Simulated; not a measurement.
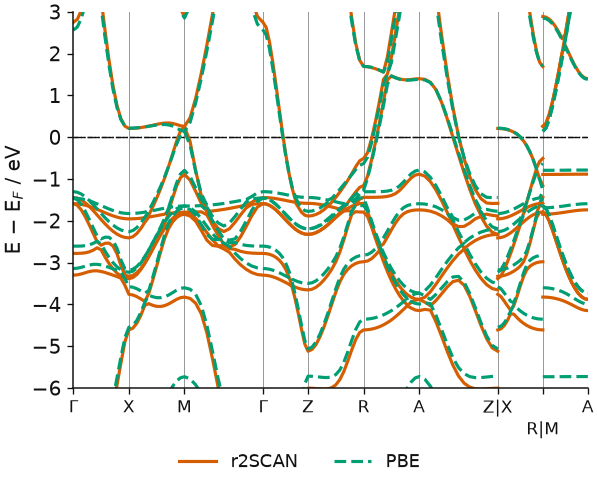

Band structures of HgPd, space group P4/mmm, 2 atoms in the cell, by two methods on the same cell. Each is counted from its own Fermi level.

> What changes from one method to the other?

Both give a metal. The 3 bands that come within 1 eV of the Fermi level differ by 0.11 eV on average and by 0.26 eV at most (between M and Γ).

Settings. r2SCAN: DFT r2SCAN, scalar-relativistic, plane waves, PAW, no spin polarisation, 18×18×14 k mesh, 500 eV cutoff, Gaussian smearing of 0.1 eV. PBE: DFT PBE, scalar-relativistic, plane waves, PAW, no spin polarisation, 18×18×14 k mesh, 420 eV cutoff, Gaussian smearing of 0.1 eV.

Spin-orbit coupling is left out, which matters for Hg.

Timing: of two timed runs behind this (inputs of 2 atoms), the shorter took 87 s of wall time and the longer 2.8 min, on one thread of Arm Neoverse N1. The hosts were shared, and the program was a development build.
